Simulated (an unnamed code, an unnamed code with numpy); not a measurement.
# Band extrema and thermoelectric coefficients of CdF2, part 3 of 3

Aim: where do the bands of CdF2 have their extrema, how heavy are electrons and holes, and what Seebeck coefficient follows?

unnamed code; DFT LDA, scalar-relativistic, plane waves, PAW; PAW set soft_1.

So far, gap on the ground-state mesh (eV): step 2 (a first look on a coarse mesh) 2.83; step 3 (relaxing cell and atoms, k-mesh 8×8×8, smearing width 0.02 eV) 2.99; step 8 (k-mesh 8×8×8, smearing width 0.01 eV, other band count) 2.99.

### Step 9. Boltzmann transport at constant relaxation time (continued)

Rigid bands, constant relaxation time; rows that the mesh does not resolve are left out; x, y and z agree. Transport, by row, the first 40 of 46 rows:

```csv
T (K),"doping (cm^-3, + holes)",mu - E_VBM (eV),S x (uV/K),sigma/tau x (1/(Ω m s)),kappa_e/tau x (W/(m K s)),S² sigma/tau x (W/(m K² s)),"R_H, B along z (cm³/C)",Lorenz number (1e-8 V²/K²),conductivity mass (m_e),minority/majority carriers,mean S with tau ~ 1/DOS (uV/K)
300,-1.00e21,3.832,-11.8,5.68e19,4.17e14,7.85e9,-0.00624,2.45,0.496,3.90e-65,-5.7
300,-3.00e20,3.396,-26.3,1.97e19,1.41e14,1.37e10,-0.0207,2.39,0.429,2.80e-57,-12.9
300,-1.00e20,3.19,-52.4,7.03e18,4.89e13,1.93e10,-0.0624,2.32,0.401,2.40e-53,-36.9
300,-3.00e19,3.075,-106.8,2.19e18,1.40e13,2.50e10,-0.208,2.13,0.386,6.70e-51,-81.6
300,-3.00e18,2.977,-274.6,2.24e17,1.27e12,1.69e10,-2.08,1.89,0.378,3.00e-48,-233.6
300,-1.00e18,2.945,-366.6,7.46e16,4.17e11,1.00e10,-6.23,1.86,0.377,3.10e-47,-323.6
300,-1.00e17,2.885,-563.7,7.47e15,4.14e10,2.37e9,-62.3,1.85,0.377,3.30e-45,-519.8
300,1.00e17,0.2364,999.8,9.17e14,4.63e9,9.17e8,53.9,1.68,3.07,3.30e-45,941.7
300,1.00e18,0.1768,801.4,9.17e15,4.63e10,5.89e9,5.39,1.68,3.07,3.30e-47,743.3
300,3.00e18,0.1484,706.8,2.75e16,1.39e11,1.37e10,1.8,1.68,3.07,3.60e-48,648.7
300,1.00e19,0.1172,603.1,9.17e16,4.63e11,3.33e10,0.539,1.68,3.07,3.30e-49,545.1
300,3.00e19,0.0887,508.6,2.75e17,1.39e12,7.11e10,0.18,1.68,3.08,3.60e-50,450.7
300,1.00e20,0.0569,405.6,9.14e17,4.62e12,1.50e11,0.0539,1.68,3.08,3.20e-51,348.2
300,3.00e20,0.0267,312.8,2.73e18,1.38e13,2.67e11,0.0179,1.69,3.1,3.30e-52,256.9
300,1.00e21,-0.0105,214.9,8.93e18,4.57e13,4.12e11,0.00534,1.71,3.16,2.30e-53,163.5
600,-1.00e21,3.829,-25.3,5.67e19,8.20e14,3.64e10,-0.00624,2.41,0.497,2.00e-32,-11.3
600,-3.00e20,3.39,-52.1,1.95e19,2.72e14,5.29e10,-0.0208,2.32,0.433,3.20e-28,-27.6
600,-1.00e20,3.179,-99,6.94e18,8.94e13,6.81e10,-0.0624,2.15,0.406,5.80e-26,-68.1
600,-3.00e19,3.051,-177,2.15e18,2.54e13,6.73e10,-0.208,1.97,0.394,2.30e-24,-141.1
600,-1.00e19,2.974,-262.7,7.23e17,8.20e12,4.99e10,-0.624,1.89,0.39,3.10e-23,-223
600,-3.00e18,2.904,-363,2.18e17,2.43e12,2.87e10,-2.08,1.86,0.388,4.00e-22,-321.5
600,-1.00e18,2.845,-456.7,7.27e16,8.05e11,1.52e10,-6.24,1.85,0.388,3.70e-21,-414.6
600,-1.00e17,2.725,-654.7,7.27e15,8.04e10,3.12e9,-62.4,1.84,0.388,3.80e-19,-612.3
600,1.00e17,0.5318,1076,7.46e14,5.74e9,8.64e8,61,1.28,3.78,3.80e-19,1030
600,1.00e18,0.4127,877.9,7.46e15,5.74e10,5.75e9,6.1,1.28,3.78,3.80e-21,832
600,3.00e18,0.3559,783.3,2.24e16,1.72e11,1.37e10,2.03,1.28,3.78,4.20e-22,737.3
600,1.00e19,0.2936,679.5,7.46e16,5.74e11,3.44e10,0.61,1.28,3.78,3.80e-23,633.6
600,3.00e19,0.2367,584.9,2.24e17,1.72e12,7.65e10,0.203,1.28,3.78,4.20e-24,539
600,1.00e20,0.1741,481.3,7.44e17,5.74e12,1.72e11,0.0611,1.29,3.79,3.80e-25,435.6
600,3.00e20,0.1162,387,2.22e18,1.72e13,3.33e11,0.0204,1.29,3.81,4.10e-26,341.7
600,1.00e21,0.05,284.5,7.27e18,5.69e13,5.88e11,0.00619,1.3,3.87,3.40e-27,240.8
900,-3.00e20,3.381,-76.6,1.93e19,3.87e14,1.13e11,-0.0208,2.22,0.437,2.20e-18,-43.9
900,-1.00e20,3.16,-137.1,6.83e18,1.25e14,1.28e11,-0.0625,2.04,0.413,1.20e-16,-97.5
900,-3.00e19,3.012,-224.8,2.10e18,3.61e13,1.06e11,-0.208,1.91,0.402,2.60e-15,-182.5
900,-1.00e19,2.91,-314.3,7.06e17,1.18e13,6.98e10,-0.625,1.86,0.399,2.90e-14,-270.4
900,-3.00e18,2.811,-416.1,2.12e17,3.53e12,3.68e10,-2.08,1.84,0.398,3.50e-13,-371.5
900,-1.00e18,2.724,-510.3,7.09e16,1.17e12,1.85e10,-6.25,1.84,0.397,3.20e-12,-465.4
900,-1.00e17,2.544,-708.4,7.09e15,1.17e11,3.56e9,-62.5,1.84,0.397,3.20e-10,-663.5
900,1.00e17,0.8495,1118,6.00e14,6.40e9,7.49e8,72.8,1.19,4.7,3.20e-10,-
900,1.00e18,0.6709,919.3,6.00e15,6.40e10,5.07e9,7.28,1.19,4.7,3.20e-12,880.4
```

Mean of the diagonal. The Seebeck coefficient by p-type doping:

```csv
p-type doping (cm^-3),300 K (μV/K),600 K (μV/K),900 K (μV/K)
1.0e17,1000,1076,1118
1.0e18,801,878,919
3.0e18,707,783,825
1.0e19,603,680,721
3.0e19,509,585,626
1.0e20,406,481,522
3.0e20,313,387,428
1.0e21,215,284,325
```

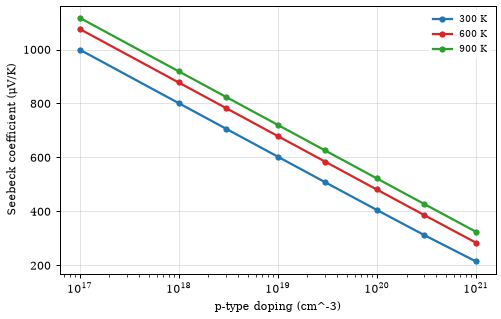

Seebeck coefficient against p-type doping.

The density of states has structure finer than the step of the table below, so its rows give means over 0.25 eV, whole bins alone (the curve runs from -1.5 to 4.48 eV). Peaks (eV: height): -0.440: 15.4.

The density of states by energy, zero at the valence-band maximum; means over each step:

```csv
energy (eV),density of states (states/eV/cell)
-1.25,1.78
-1.00,1.23
-0.75,2.24
-0.50,8.55
-0.25,6.40
0.00,1.31
0.25,0
0.50,0
0.75,0
1.00,0
1.25,0
1.50,0
1.75,0
2.00,0
2.25,0
2.50,0
2.75,0
3.00,0.00801
3.25,0.0327
3.50,0.0511
3.75,0.0694
4.00,0.0892
4.25,0.108
```

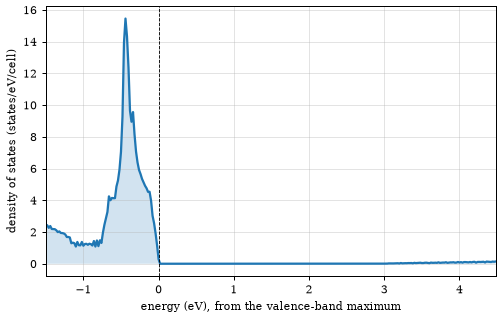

Density of states, plotted against energy.

Settings: bands on 14×14×14 points, 692 star functions (5 a point), sums on 90×90×90; no shift of the gap.

The thermal density-of-states mass of electrons, 0.37 mₑ, agrees with 0.37 mₑ from the curvature and the valley count.

### Step 10. What came out

- gap: 2.989 eV, indirect
- valence-band maximum: W
- conduction-band minimum: Γ
- electron masses (mₑ): 0.369, 0.369, 0.369
- hole masses (mₑ): 2.17, 2.17, 6.45
- hole valleys: 6
- Seebeck coefficient at 300 K, p-type 1e19 cm⁻³ (x, y, z): 603, 603, 603 µV/K

In words: CdF2 has an indirect gap of 2.99 eV at this level, from W to Γ, with conductivity masses of 0.37 mₑ (from the curvature) for electrons and 2.8 mₑ for holes. The conduction valley is nearly isotropic. At 1e20 cm⁻³ and 300 K the power factor over τ is larger for holes, by a factor of 7.8; equal relaxation times are assumed, which favours heavy bands. Between 1e17 and 1e18 cm⁻³ the Seebeck coefficient of holes falls by 198 µV/K, the (k/e) ln 10 = 198 µV/K a decade of a non-degenerate gas. Semilocal functionals usually give gaps that are too small, and light masses that are too light along with them. Spin–orbit coupling is left out, which can shift and split bands of the heavier elements. The PAW files were made for PBE, whichever functional acts on the valence electrons. Heavy hole masses rest on level differences of a few meV, which the changing plane-wave count disturbs at this cutoff; they can be off by a quarter.

Measured cost of this study's runs, whether or not they are used above (unnamed code, LDA, CdF2, cutoff 420 eV), all on 4 threads of Arm Neoverse V1, shared host:

| run | atoms | k-mesh | q-mesh | dense mesh | runs | wall time |
| --- | --- | --- | --- | --- | --- | --- |
| SCF | 3 | 6×6×6 | – | – | 1 | 1 s |
| cell relaxation | 3 | 8×8×8 | – | – | 2 | 1.1 to 2.8 s each |
| SCF, dense-mesh levels and bands, from a saved state | 3 | 8×8×8 | – | 14×14×14 | 1 | 1.5 s |
| SCF and states at listed k-points, from a saved state | 3 | 8×8×8 | – | – | 3 | 0.68 to 2.1 s each |
| DFPT phonons | 3 | 8×8×8 | – | – | 1 | 12 s |
| DFPT phonons | 3 | 9×9×9 | 3×3×3 | – | 3 | 80 to 91 s each |
| SCF and states at listed k-points | 81 | 2×2×2 | – | – | 5 | 2.1 to 8.6 min each |
| SCF | 3 | 9×9×9 | – | – | 2 | 0.86 to 1.2 s each |
| SCF and states at listed k-points, from a saved state | 3 | 9×9×9 | – | – | 2 | 0.63 to 1.4 s each |

Each time is that of one step. Some steps read the files of earlier runs, which need not all be listed here.

[Launcher and loader lines and one remark on files are left out of these logs.]

[Logs are printed without paths, hosts, clocks, repeated set-up lines and the standing remarks that a program may print on its own settings, such as how far it seeks lower states.]

[Hosts, paths, dates, database ids (printed as entryN), source tags and the programs' standing remarks are cut or masked in the printed files.]
